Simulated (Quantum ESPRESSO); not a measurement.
## Angle-resolved view of monolayer T-MgBr2, strain -1 %

Aim: the bands that angle-resolved photoemission would see on monolayer T-MgBr2, strain -1 %, and the vacuum level.

Program: Quantum ESPRESSO 7.5. Level of theory: DFT, PBEsol, plane waves, ultrasoft GBRV pseudopotentials, scalar-relativistic. Results are calculated unless marked as measured.

## Step 1: The structure

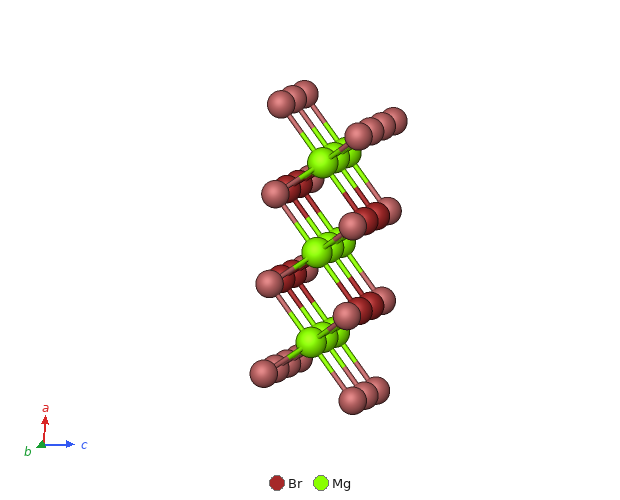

Start, viewed from the side, with the c axis across the page; bromine red, magnesium green. 2×2×1 cells are drawn. Some periodic images of atoms are drawn too.

The cell holds 3 atoms: 2 Br and 1 Mg. Its edges and angles: a = 3.772 Å, b = 3.772 Å, c = 18.130 Å, α = 90.0°, β = 90.0°, γ = 120.0°. It derives from MgBr2. How the cell was made: sheets cut from a layered crystal; 1 sheet; biaxial strain (%): -1. Regions: L1, 1 atom (1 Br); L2, 1 atom (1 Mg); L3, 1 atom (1 Br). Vacuum lies along c.

## Step 2: Relaxation

The cut or typed positions aren't at rest, and spectra shift with geometry, so the relaxation comes first. A dispersion term is on.

relax.in reads:

```
&control
  calculation = 'relax'
  prefix = 'pes'
  outdir = './tmp'
  pseudo_dir = './pp'
  tprnfor = .true.
  nstep = 45
  forc_conv_thr = 0.00117
/
&system
  ibrav = 0
  nat = 3
  ntyp = 2
  ecutwfc = 40.0
  ecutrho = 200.0
  occupations = 'smearing'
  nbnd = 20
  smearing = 'fd'
  degauss = 0.00147
  vdw_corr = 'dft-d3'
  dftd3_version = 4
/
&electrons
  conv_thr = 1.8e-08
  mixing_beta = 0.3
  electron_maxstep = 120
  mixing_mode = 'local-TF'
/
&ions
/
ATOMIC_SPECIES
Br 79.9040 br_pbesol_v1.4.uspp.F.UPF
Mg 24.3050 mg_pbesol_v1.4.uspp.F.UPF
CELL_PARAMETERS angstrom
 3.771900000 0.000000000 0.000000000
 -1.885950000 3.266561220 0.000000000
 0.000000000 0.000000000 18.130000000
ATOMIC_POSITIONS crystal
Br 0.333333333 0.666666667 0.586321015
Mg 0.000000000 0.000000000 0.500000000
Br 0.666666667 0.333333333 0.413678985
K_POINTS automatic
6 6 1 0 0 0
```

The run is started by

```sh
$ OMP_NUM_THREADS=1 mpirun -n 4 pw.x -nk 4 -in relax.in > relax.out
```

What it wrote:

```text
Program PWSCF v.7.5 starts

     This program is part of the open-source Quantum ESPRESSO suite
     for quantum simulation of materials; please cite
         "P. Giannozzi et al., J. Phys.:Condens. Matter 21 395502 (2009);
         "P. Giannozzi et al., J. Phys.:Condens. Matter 29 465901 (2017);
         "P. Giannozzi et al., J. Chem. Phys. 152 154105 (2020);
          URL
     in publications or presentations arising from this work. More details at

     Parallel version (MPI & OpenMP), running on       4 processor cores
     Number of MPI processes:                 4
     Threads/MPI process:                     1

     MPI processes distributed on     1 nodes
     93653 MiB available memory on the printing compute node when the environment starts

     Current dimensions of program PWSCF are:
     Max number of different atomic species (ntypx) = 10
     Max number of k-points (npk) =  40000
     Max angular momentum in pseudopotentials (lmaxx) =  4
     Message from routine setup:
     using ibrav=0 with symmetry is DISCOURAGED, use correct ibrav instead

     K-points division:     npool     =       4
     Subspace diagonalization in iterative solution of the eigenvalue problem:
     a serial algorithm will be used

     G-vector sticks info
     --------------------
     sticks:   dense  smooth     PW     G-vecs:    dense   smooth      PW
     Sum         703     559    163                71873    51599    8349

     Using Slab Decomposition

     bravais-lattice index     =            0
     lattice parameter (alat)  =       7.1279  a.u.
     unit-cell volume          =    1507.4585 (a.u.)^3
     number of atoms/cell      =            3
     number of atomic types    =            2
     number of electrons       =        24.00
     number of Kohn-Sham states=           20
     kinetic-energy cutoff     =      40.0000  Ry
     charge density cutoff     =     200.0000  Ry
     scf convergence threshold =      1.8E-08
     mixing beta               =       0.3000
     number of iterations used =            8  local-TF  mixing
     energy convergence thresh.=      1.0E-04
     force convergence thresh. =      1.2E-03
     Exchange-correlation= SLA  PW   PSX  PSC
                           (   1   4  10   8   0   0   0)
     nstep                     =           45

     celldm(1)=   7.127858  celldm(2)=   0.000000  celldm(3)=   0.000000
     celldm(4)=   0.000000  celldm(5)=   0.000000  celldm(6)=   0.000000

     crystal axes: (cart. coord. in units of alat)
               a(1) = (   1.000000   0.000000   0.000000 )
               a(2) = (  -0.500000   0.866025   0.000000 )
               a(3) = (   0.000000   0.000000   4.806596 )

     reciprocal axes: (cart. coord. in units 2 pi/alat)
               b(1) = (  1.000000  0.577350 -0.000000 )
               b(2) = (  0.000000  1.154701  0.000000 )
               b(3) = (  0.000000 -0.000000  0.208047 )

     PseudoPot. # 1 for Br read from file:
     ./pp/br_pbesol_v1.4.uspp.F.UPF
     Pseudo is Ultrasoft + core correction, Zval =  7.0
     Generated by new atomic code, or converted to UPF format
     Using radial grid of  879 points,  6 beta functions with:
                l(1) =   0
                l(2) =   0
                l(3) =   1
                l(4) =   1
                l(5) =   2
                l(6) =   2
     Q(r) pseudized with  8 coefficients,  rinner =    1.200   1.200   1.200
                                                       1.200   1.200

     PseudoPot. # 2 for Mg read from file:
     ./pp/mg_pbesol_v1.4.uspp.F.UPF
     Pseudo is Ultrasoft, Zval = 10.0
     Generated by new atomic code, or converted to UPF format
     Using radial grid of  821 points,  7 beta functions with:
                l(1) =   0
                l(2) =   0
                l(3) =   0
                l(4) =   1
                l(5) =   1
                l(6) =   2
                l(7) =   2
     Q(r) pseudized with  8 coefficients,  rinner =    1.200   1.200   1.200
                                                       1.200   1.200

     atomic species   valence    mass     pseudopotential
     Br                7.00    79.90400     Br( 1.00)
     Mg               10.00    24.30500     Mg( 1.00)

     12 Sym. Ops., with inversion, found

   Cartesian axes

     site n.     atom                  positions (alat units)
         1        Br     tau(   1) = (  -0.0000000   0.5773503   2.8182083  )
         2        Mg     tau(   2) = (   0.0000000   0.0000000   2.4032981  )
         3        Br     tau(   3) = (   0.5000000   0.2886751   1.9883878  )

     --------------------------------------------
     DFT-D3 Dispersion Correction (3-body terms):
     --------------------------------------------
       Reference C6 values for interpolation:

         atom   Coordination number   C6
         Mg         0.000          1366.75
         Mg         0.963           902.54
         Mg         1.950           351.12
         Br         0.000           334.26
         Br         0.997           338.48

       Values used:

         atom   Coordination number  R0_AB[au]  C6      C8
         Br         3.261            3.181    338.47  21401.43
         Mg         6.581            3.292    351.12  31436.69
         Br         3.261            3.181    338.47  21401.43

         Molecular C6 ( Ry / a.u.^6 ) =      3020.53

     number of k points=     7  Fermi-Dirac smearing, width (Ry)=  0.0015
                       cart. coord. in units 2pi/alat
        k(    1) = (   0.0000000   0.0000000   0.0000000), wk =   0.0555556
        k(    2) = (   0.0000000   0.1924501   0.0000000), wk =   0.3333333
        k(    3) = (   0.0000000   0.3849002   0.0000000), wk =   0.3333333
        k(    4) = (   0.0000000  -0.5773503   0.0000000), wk =   0.1666667
        k(    5) = (   0.1666667   0.2886751   0.0000000), wk =   0.3333333
        k(    6) = (   0.1666667   0.4811252   0.0000000), wk =   0.6666667
        k(    7) = (   0.3333333   0.5773503   0.0000000), wk =   0.1111111

     Dense  grid:    71873 G-vectors     FFT dimensions: (  36,  36, 160)

     Smooth grid:    51599 G-vectors     FFT dimensions: (  30,  30, 144)

     Estimated max dynamical RAM per process >     118.35 MB

     Estimated total dynamical RAM >     420.76 MB

     Initial potential from superposition of free atoms

     starting charge      23.6997, renormalised to      24.0000

     negative rho (up, down):  4.252E-04 0.000E+00
     Starting wfcs are   13 randomized atomic wfcs +    7 random wfcs

     total cpu time spent up to now is        0.8 secs

[...]
convergence has been achieved in  11 iterations

[...]
Forces acting on atoms (cartesian axes, Ry/au):

     atom    1 type  1   force =     0.00000000    0.00000000   -0.00293928
     atom    2 type  2   force =     0.00000000   -0.00000000    0.00000000
     atom    3 type  1   force =     0.00000000    0.00000000    0.00293928

     Total force =     0.004157     Total SCF correction =     0.000050
     Energy error            =      2.7E-04 Ry
     Gradient error          =      2.9E-03 Ry/Bohr

     number of scf cycles    =   5
     number of bfgs steps    =   4

     energy             old  =    -206.5051159653 Ry
     energy             new  =    -206.5053902671 Ry

     CASE: energy            _new < energy            _old

     new trust radius        =       0.0237620802 bohr
     new conv_thr            =       0.0000000005 Ry

ATOMIC_POSITIONS (crystal)
Br               0.3333333330        0.6666666670        0.5834995264
Mg              -0.0000000000       -0.0000000000        0.5000000000
Br               0.6666666670        0.3333333330        0.4165004736

     XML data file
     NEW-OLD atomic charge density approx. for the potential

[...]
per-process dynamical memory:    65.3 Mb

     Self-consistent Calculation

[...]
Threshold (ethr) on eigenvalues was too large:
     Diagonalizing with lowered threshold

[...]
total energy              =    -206.50545458 Ry
[...]
iteration #  3     ecut=    40.00 Ry     beta= 0.30
     Davidson diagonalization with overlap
     ethr =  7.68E-08,  avg # of iterations =  2.0

[...]
total cpu time spent up to now is       64.9 secs

     total energy              =    -206.50545805 Ry
     estimated scf accuracy    <       0.00000088 Ry

     iteration #  4     ecut=    40.00 Ry     beta= 0.30
     Davidson diagonalization with overlap
     ethr =  3.67E-09,  avg # of iterations =  5.3

     negative rho (up, down):  5.732E-05 0.000E+00

     total cpu time spent up to now is       66.2 secs

     total energy              =    -206.50545876 Ry
     estimated scf accuracy    <       0.00000048 Ry

     iteration #  5     ecut=    40.00 Ry     beta= 0.30
     Davidson diagonalization with overlap
     ethr =  1.98E-09,  avg # of iterations =  1.9

     negative rho (up, down):  5.770E-05 0.000E+00

     total cpu time spent up to now is       67.3 secs

     total energy              =    -206.50545879 Ry
     estimated scf accuracy    <       0.00000005 Ry

     iteration #  6     ecut=    40.00 Ry     beta= 0.30
     Davidson diagonalization with overlap
     ethr =  2.26E-10,  avg # of iterations =  3.6

     negative rho (up, down):  6.473E-05 0.000E+00

     total cpu time spent up to now is       68.6 secs

     total energy              =    -206.50545878 Ry
     estimated scf accuracy    <       0.00000003 Ry

     iteration #  7     ecut=    40.00 Ry     beta= 0.30
     Davidson diagonalization with overlap
     ethr =  1.14E-10,  avg # of iterations =  2.6

     negative rho (up, down):  6.839E-05 0.000E+00

     total cpu time spent up to now is       69.8 secs

     total energy              =    -206.50545879 Ry
     estimated scf accuracy    <          8.3E-09 Ry

     iteration #  8     ecut=    40.00 Ry     beta= 0.30
     Davidson diagonalization with overlap
     ethr =  3.48E-11,  avg # of iterations =  4.3

     negative rho (up, down):  7.375E-05 0.000E+00

     total cpu time spent up to now is       71.0 secs

     total energy              =    -206.50545878 Ry
     estimated scf accuracy    <          8.3E-09 Ry

     iteration #  9     ecut=    40.00 Ry     beta= 0.30
     Davidson diagonalization with overlap
     ethr =  3.47E-11,  avg # of iterations =  1.9

     negative rho (up, down):  7.483E-05 0.000E+00

     total cpu time spent up to now is       72.1 secs

     total energy              =    -206.50545878 Ry
     estimated scf accuracy    <          1.1E-09 Ry

     iteration # 10     ecut=    40.00 Ry     beta= 0.30
     Davidson diagonalization with overlap
     ethr =  4.61E-12,  avg # of iterations =  4.7

     negative rho (up, down):  7.693E-05 0.000E+00

     total cpu time spent up to now is       73.0 secs

     End of self-consistent calculation

          k = 0.0000 0.0000 0.0000 (  6459 PWs)   bands (ev):

[...]
4.2343   5.2299   5.2299   5.3207

          k = 0.0000 0.1925 0.0000 (  6415 PWs)   bands (ev):

[...]
4.2174   4.8944   5.2304   5.6953

          k = 0.0000 0.3849 0.0000 (  6426 PWs)   bands (ev):

[...]
4.8007   5.4345   5.6673   5.9275

          k = 0.0000-0.5774 0.0000 (  6456 PWs)   bands (ev):

   -77.5929 -44.5545 -44.5516 -44.5490 -16.9286 -16.7872  -7.3473  -6.7876
    -5.1523  -4.9489  -4.5207  -4.2845   1.6410   2.8726   3.3040   4.7097
     5.8336   6.2104   6.3575   6.6904

          k = 0.1667 0.2887 0.0000 (  6419 PWs)   bands (ev):

   -77.5929 -44.5529 -44.5514 -44.5493 -17.2238 -16.8616  -6.7280  -5.9367
    -5.4558  -4.6244  -4.4880  -4.2161   2.7681   3.5307   3.5714   4.5121
     4.5356   5.0053   5.2284   5.6827

          k = 0.1667 0.4811 0.0000 (  6446 PWs)   bands (ev):

   -77.5929 -44.5540 -44.5521 -44.5490 -16.9431 -16.7752  -7.0788  -6.5507
    -5.6088  -5.1785  -4.6874  -4.3642   2.3784   3.6051   4.0305   4.7164
     5.4030   5.6844   6.2817   6.5002

          k = 0.3333 0.5774 0.0000 (  6477 PWs)   bands (ev):

   -77.5928 -44.5533 -44.5533 -44.5489 -16.7957 -16.7957  -6.8490  -6.3333
    -6.3333  -5.7166  -4.5717  -4.5717   2.6040   4.1847   4.1847   5.8378
     6.2566   6.2566   6.3786   6.6565

     the Fermi energy is    -1.0486 ev

!    total energy              =    -206.50545877 Ry
     estimated scf accuracy    <          3.9E-10 Ry
     smearing contrib. (-TS)   =       0.00000000 Ry
     internal energy E=F+TS    =    -206.50545877 Ry

     The total energy is F=E-TS. E is the sum of the following terms:
     one-electron contribution =    -647.73271563 Ry
     hartree contribution      =     322.09452695 Ry
     xc contribution           =     -56.08548272 Ry
     ewald contribution        =     175.25154716 Ry
     DFT-D3 Dispersion         =      -0.03333454 Ry

     convergence has been achieved in  10 iterations

     negative rho (up, down):  7.693E-05 0.000E+00

     Forces acting on atoms (cartesian axes, Ry/au):

     atom    1 type  1   force =    -0.00000000   -0.00000000    0.00006783
     atom    2 type  2   force =     0.00000000    0.00000000    0.00000000
     atom    3 type  1   force =    -0.00000000   -0.00000000   -0.00006783

     Total force =     0.000096     Total SCF correction =     0.000025
     SCF correction compared to forces is large: reduce conv_thr to get better values
     Energy error            =      6.9E-05 Ry
     Gradient error          =      6.8E-05 Ry/Bohr

     bfgs converged in   6 scf cycles and   5 bfgs steps
     (criteria: energy <  1.0E-04 Ry, force <  1.2E-03 Ry/Bohr)

     End of BFGS Geometry Optimization

     Final energy             =    -206.5054587688 Ry

     File ./tmp/pes.bfgs deleted, as requested
Begin final coordinates

ATOMIC_POSITIONS (crystal)
Br               0.3333333330        0.6666666670        0.5834995264
Mg              -0.0000000000       -0.0000000000        0.5000000000
Br               0.6666666670        0.3333333330        0.4165004736
End final coordinates

     XML data file, charge density, pseudopotentials, collected wavefunctions

     Called by init_run:

     Called by electrons:

     Called by c_bands:

     Called by *egterg:

     Called by h_psi:
                                        0.00s GPU  (     640 calls)

     General routines

     Parallel routines

=------------------------------------------------------------------------------=
   JOB DONE.
=------------------------------------------------------------------------------=
```

The job ended after 74 s (4 MPI ranks of Arm Neoverse V1, shared host).

The steps of the relaxation:

| step | energy less that of the first step (eV) | largest force (eV/Å) |
| --- | --- | --- |
| 1 | 0.0000 | 0.3011 |
| 2 | -0.0035 | 0.2679 |
| 3 | -0.0069 | 0.2279 |
| 4 | -0.0110 | 0.1678 |
| 5 | -0.0147 | 0.0756 |
| 6 | -0.0156 | 0.0017 |

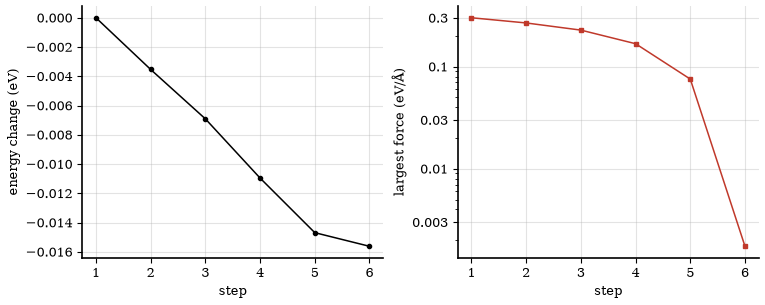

Energy and largest force along the relaxation.

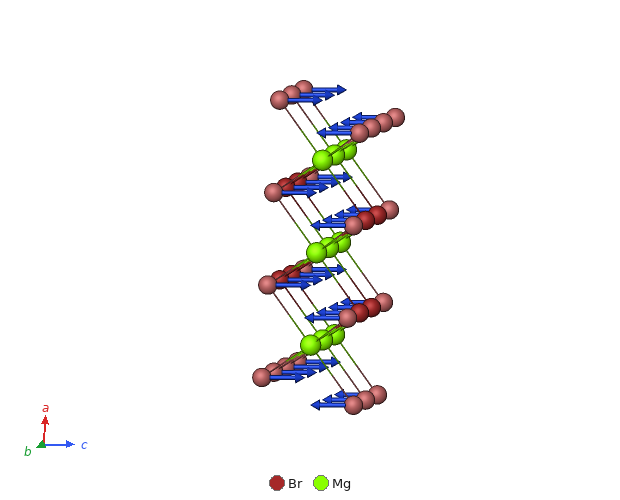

Displacements in the relaxation, exaggerated; the longest in the cell stands for 0.05 Å. 2×2×1 cells are drawn. Some periodic images of atoms are drawn too.

The atoms that moved most (Å):

| atom | dx | dy | dz | length |
| --- | --- | --- | --- | --- |
| Br1 | 0.000 | 0.000 | -0.051 | 0.051 |
| Br3 | 0.000 | 0.000 | 0.051 | 0.051 |

Final coordinates:

```xyz
3
Lattice="3.7719 0.0000 0.0000 -1.8860 3.2666 0.0000 0.0000 0.0000 18.1300" Properties=species:S:1:pos:R:3
Br    0.0000    2.1777   10.5788
Mg    0.0000    0.0000    9.0650
Br    1.8860    1.0889    7.5512
```

Numbers from this step:

- free energy: -2809.6499 eV
- Fermi energy: -1.049 eV
- gap on the k-mesh: 4.871 eV

The relaxation ends 5.2 meV an atom lower, with a largest force of 0.0017 eV/Å.

(Part 1 of 3 ends here.)

[Logs are printed without paths, hosts, clocks, repeated set-up lines and the standing remarks that a program may print on its own settings, such as how far it seeks lower states.]

[Hosts, paths, dates, database ids (printed as entryN), source tags and the programs' standing remarks are cut or masked in the printed files.]

[Maps of the electrostatic potential energy from the unnamed code leave out the sawtooth potential of an applied field or a dipole correction, so their vacuum need not be flat; work functions include it.]
